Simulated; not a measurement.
## Single-point calculation, with input and output: SnS₂

- system: SnS₂ (P-3m1, 3 atoms in the cell)
- method: DFT, LDA, all-electron LAPW, scalar-relativistic; levels at fixed fractional wave vectors of a strained or displaced cell, no spin polarisation

The structure derives from an entry of the Crystallography Open Database. It belongs to a series of runs on one base structure; here: film at in-plane strain +0.02. Figures and captions count atoms from 1; the log counts them from 0 in places.

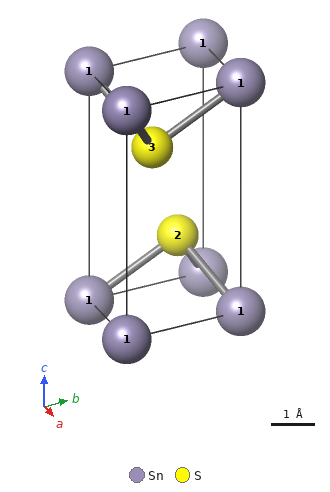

Fig. 1: The structure (ball-and-stick view of the cell of the calculation, seen slightly off an axis; atoms are numbered from 1 in the order of the input). Near neighbours in the crystal (not all of them lie inside the picture): Sn has 6 S at 2.58 Å; S has 3 Sn at 2.58 Å.

Input
```yaml
crystal:
  lattice:
    - [3.70486936317, 0.0, 0.0]
    - [-1.85243468159, 3.2085109862, 0.0]
    - [0.0, 0.0, 5.56261257878]
  atoms:
    - { symbol: Sn, position: [0.0, 0.0, 0.0] }
    - { symbol: S, position: [0.333333333333, 0.666666666667, 0.258916427621] }
    - { symbol: S, position: [0.666666666667, 0.333333333333, 0.741083572379] }
kpoints:
  mp_grid: { grid: [6, 6, 4] }
scf:
  occupations: { method: fixed }
  convergence: { dr2_threshold: 1.0e-10 }
hamiltonian:
  xc: lda
  pseudopotentials: { kind: all_electron, lapw: { basis_error: 0.0005 } }
output:
  forces: true
  stress: true
  eigenstates:
    kpoints:
      - [0.0, 0.0, 0.0]
      - [-0.44413208, 0.444132081, -0.322465687]
      - [1.0e-09, -0.444132081, -0.322465687]
      - [-0.44413208, -1.0e-09, 0.322465687]
      - [-0.666666667, 0.333333333, 0.0]
      - [0.0, 0.0, -0.5]
      - [-0.5, 0.0, 0.0]
      - [-0.5, 0.5, 0.0]
      - [0.0, -0.5, 0.0]
      - [-0.5, 0.0, -0.5]
      - [-0.5, 0.5, 0.5]
      - [0.0, -0.5, 0.5]
  eigenvalues: true
```

Hardware: 1 thread of Arm Neoverse V2, 24 GiB of memory available, shared host.

Launch command:
```bash
dft run input.yaml --threads 1 --pin off --max-ram 3072MiB --backend cpu --events-out ev --progress --plain --runs-dir out
```

What the program printed
```
LAPW: plane waves up to 8.163 Å⁻¹, error target 5.0e-4 eV per atom; small_component_spin mean_spin; S in spheres of 1.128 Å, 14 of its electrons in bands, Dirac shells []; Sn in spheres of 1.451 Å, 22 of its electrons in bands, Dirac shells [] (how accurate: hamiltonian.pseudopotentials.lapw.basis_error, Limitations)
Engine: dft, aarch64-unknown-linux-gnu
Pseudopotentials: kind: all_electron
Pseudopotential: Sn, LAPW, valence charge 22, lapw/all_electron/scalar/gaussian/Sn, Koelling and Harmon's equation, gaussian nucleus
Pseudopotential: S, LAPW, valence charge 14, lapw/all_electron/scalar/gaussian/S, Koelling and Harmon's equation, gaussian nucleus
Functional definition: SPW92
  exchange = slater_x
  correlation = pw_c
davidson cushion auto → on  (no smearing: the cushion is to keep the highest requested band from converging to the state above it; pin scf.eigensolver.cushion to override)
Crystal: 3 atoms, lattice volume = 66.123 Å³
Basis set: ecut = 253.87436561436536 eV, 627 PW (Γ), exchange–correlation at level 2
Bands: 30, of which v1, the nominal top of the filled ones, is band 25 counted from 1 (24 counted from 0)
Symmetry: 12 space group operations
Space group: P-3m1 (ITA 164), of the structure as read, at distance tolerance 4.0e-5 Å
k-points: 24 of 144
Non-local potential: Sn, projectors of the file, none
Non-local potential: S, projectors of the file, none
Initial density: superposition of atomic densities (chi_scale 0.1, normalization cell, long waves kept (reshape's long-wave potential 0.11 eV rms))
Initial wavefunctions: plane waves of lowest kinetic energy (no species holds an atomic orbital)
Functional: x = slater, c = lda
iter 1 solved again at ethr=2.61e-3 eV; its pass at ethr=1.00e-1 eV (dr2=1.30e0 eV) is discarded
SCF iter   1: F=—  HF=-189607.080406 eV  |F-HF|=—  |Δ(HF+E_count)|=         —  Δρ=3.54e-2  dr2=1.30e0  ethr=2.61e-3  ⟨swp⟩=2.0  Hψ=4939  notcnv=0
preconditioner: auto → Resta (q_TF=auto, 2.604 Å⁻¹)  ε∞=3.1  [insulator: Δε(μ)=1.463 eV  Ē_g=16.040 eV  n_scr=22 (ndim 8)  ℏωp=23.3 eV  f_vac=0.044  ε∞_Penn≈3.1]
SCF iter   2: F=—  HF=-189606.596250 eV  |F-HF|=—  |Δ(HF+E_count)|=   4.84e-1  Δρ=1.44e-2  dr2=1.53e-1  ethr=2.61e-3  ⟨swp⟩=3.0  Hψ=2168  notcnv=0
SCF iter   3: F=—  HF=-189606.557462 eV  |F-HF|=—  |Δ(HF+E_count)|=   3.88e-2  Δρ=7.03e-3  dr2=3.79e-2  ethr=3.06e-4  ⟨swp⟩=2.0  Hψ=2088  notcnv=0
iter 4 solved again at ethr=2.48e-6 eV; its pass at ethr=7.59e-5 eV (dr2=1.24e-3 eV) is discarded
SCF iter   4: F=—  HF=-189606.551160 eV  |F-HF|=—  |Δ(HF+E_count)|=         —  Δρ=1.28e-3  dr2=1.23e-3  ethr=2.48e-6  ⟨swp⟩=2.5  Hψ=3694  notcnv=0
the basis was enlarged: its passes take 39.0 KiB over the memory plan, 1 of 1 planned eigensolver slots
SCF iter   5: F=—  HF=-189606.550493 eV  |F-HF|=—  |Δ(HF+E_count)|=   6.67e-4  Δρ=3.19e-4  dr2=7.15e-5  ethr=2.45e-6  ⟨swp⟩=3.0  Hψ=2176  notcnv=0
SCF iter   6: F=—  HF=-189606.550477 eV  |F-HF|=—  |Δ(HF+E_count)|=   1.60e-5  Δρ=1.29e-4  dr2=1.17e-5  ethr=1.43e-7  ⟨swp⟩=3.0  Hψ=2128  notcnv=0
SCF iter   7: F=—  HF=-189606.550483 eV  |F-HF|=—  |Δ(HF+E_count)|=   6.03e-6  Δρ=2.53e-5  dr2=4.84e-7  ethr=2.35e-8  ⟨swp⟩=3.1  Hψ=2226  notcnv=0
SCF iter   8: F=—  HF=-189606.550484 eV  |F-HF|=—  |Δ(HF+E_count)|=   3.76e-7  Δρ=5.63e-6  dr2=2.81e-8  ethr=9.68e-10  ⟨swp⟩=3.1  Hψ=2279  notcnv=0
SCF iter   9: F=—  HF=-189606.550484 eV  |F-HF|=—  |Δ(HF+E_count)|=   8.29e-9  Δρ=1.44e-6  dr2=2.06e-9  ethr=5.62e-11  ⟨swp⟩=3.2  Hψ=2289  notcnv=0
SCF iter  10: F=—  HF=-189606.550484 eV  |F-HF|=—  |Δ(HF+E_count)|=  8.73e-10  Δρ=3.67e-7  dr2=1.21e-10  ethr=4.38e-12 (applied; sched 4.11e-12)  ⟨swp⟩=3.0  Hψ=2322  notcnv=0
SCF iter  11: F=-189606.550484 eV  HF=-189606.550484 eV  |F-HF|=2.91e-11  |Δ(HF+E_count)|=  4.66e-10  Δρ=8.92e-8  dr2=8.02e-12  ethr=4.03e-12 (applied; sched 1.00e-12)  ⟨swp⟩=2.1  Hψ=2090  notcnv=0
SCF 1 converged in 11 iterations: F = -189606.550484 eV  dr2 = 8.02e-12
```

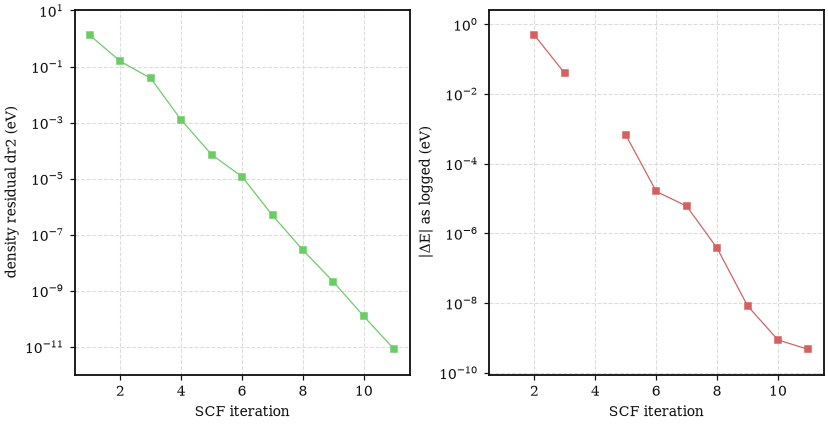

Fig. 2: Convergence of the self-consistent field: density residual dr2 and size of the energy change against the SCF iteration. The residual falls at every step.

```
NSCF: frozen V_eff on 12 k-points
SCF converged after 11 iterations
Free energy (F): -189606.550484 eV
Harris-Foulkes:  -189606.550484 eV  (|F-HF|=2.91e-11)
Internal energy: -189606.550484 eV  (E = F + TS)
E sigma→0 (E₀):  -189606.550484 eV
Fermi energy:    8.828291 eV
--- Per-component energies (eV) ---
  E_band       = -3234.796824
  E_kinetic    = 198319.408858
  E_xc         = -5680.800435
  E_electrostatic = -382245.158906  (all electrons and nuclei)
  E_smearing   = -0.000000  (= −TS)
  E_closure    = 0.000000  (closes the sum)
  E_atoms      = -189591.549317  (free atoms, spherical and without spin; not in F)
  Σ components = -189606.550484   (vs F -189606.550484, Δ=0.00e0)
  Basis errors (estimates in eV, not in F): energy 2.1e-4 per atom: plane waves 1.9e-4 (1.1e-4 summed), levels above the bands 0.0e0, relativity 2.4e-9, radial functions 2.3e-5, core shells 1.4e-8; eigenvalues (radial functions only) 5.9e-7; not estimated: angular momenta, meshes, grids; target (lapw.basis_error) 5.0e-4; muffin-tin radii S 1.128 Å, Sn 1.451 Å
--- Forces (eV/Å), atoms counted from 1 ---
  atom   1  Sn     0.00000000     0.00000000     0.00000000
  atom   2  S      0.00000000    -0.00000000    -0.00088499
  atom   3  S     -0.00000000     0.00000000     0.00088499
  max |Σ_I F_I| component: 2.31e-18 eV/Å
--- Stress (GPa, compression-positive) ---
       -2.710934      -0.000000       0.000000
       -0.000000      -2.710934       0.000000
        0.000000       0.000000      -0.009120
  P = ⅓ Tr σ = -1.8103 GPa (-18.103 kbar)
--- Band table (eV; the first three rows and the last of 24) ---
  k-point 0: bands = ["-195.0844", "-195.0844", "-140.8007", "-140.8007", "-140.8007", "-140.8007", "-140.7481", "-140.7481", "-120.0118", "-75.9418", "-75.9377", "-75.9377", "-12.4569", "-12.4569", "-12.4155", "-12.3889", "-12.3889", "-5.3888", "-3.1020", "2.6649", "7.6327", "7.6327", "7.8461", "7.8461", "8.8283", "9.8485", "11.6123", "13.5639", "13.5639", "17.7290"]
  k-point 1: bands = ["-195.0844", "-195.0844", "-140.8007", "-140.8007", "-140.8007", "-140.8007", "-140.7480", "-140.7480", "-120.0118", "-75.9418", "-75.9377", "-75.9377", "-12.4569", "-12.4569", "-12.4153", "-12.3889", "-12.3889", "-5.2631", "-3.3930", "3.2625", "7.5406", "7.5406", "7.5515", "7.9867", "7.9867", "10.7366", "11.6831", "13.3380", "13.3380", "17.2817"]
  k-point 2: bands = ["-195.0844", "-195.0844", "-140.8007", "-140.8007", "-140.8007", "-140.8007", "-140.7480", "-140.7480", "-120.0118", "-75.9418", "-75.9377", "-75.9377", "-12.4570", "-12.4570", "-12.4150", "-12.3889", "-12.3889", "-5.0992", "-3.7051", "4.0872", "6.4433", "7.4881", "7.4881", "8.0896", "8.0896", "11.2461", "11.7323", "13.1319", "13.1319", "16.8286"]
  k-point 23: bands = ["-195.0844", "-195.0844", "-140.8007", "-140.8007", "-140.8007", "-140.8007", "-140.7480", "-140.7480", "-120.0118", "-75.9418", "-75.9381", "-75.9381", "-12.4821", "-12.4821", "-12.3847", "-12.3847", "-12.3677", "-2.8739", "-2.8739", "1.1534", "4.1783", "4.1783", "4.7122", "8.3560", "8.3560", "11.5147", "13.7173", "13.7173", "15.1955", "16.6624"]
```

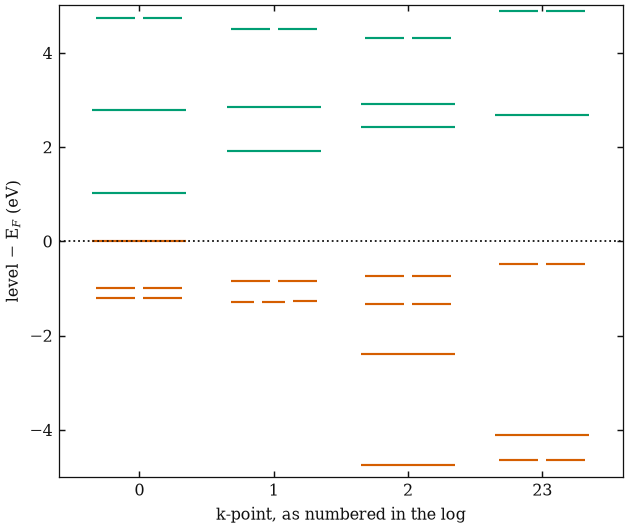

Fig. 3: Kohn–Sham levels near the Fermi level (dotted) at the few k-points that the log prints; levels within 0.02 eV of each other stand side by side. Among these points the highest filled and lowest empty levels are 1.02 eV apart; the gap on the full mesh, 0.89 eV, has an edge at a point that isn't printed.

Results in brief

| quantity | value |
| --- | --- |
| outcome | converged |
| space group (tolerance 0.01 Å) | P-3m1 (164) |
| electrons in bands (core shells apart) | 50 |
| free energy | −189606.5505 eV |
| Fermi energy | 8.828 eV |
| gap on the k-point mesh | 0.89 eV |
| pressure | −1.81 GPa |
| largest force (length of the vector) | 0.001 eV/Å |
| wall time | 13 s |
| peak memory | 0.33 GiB |
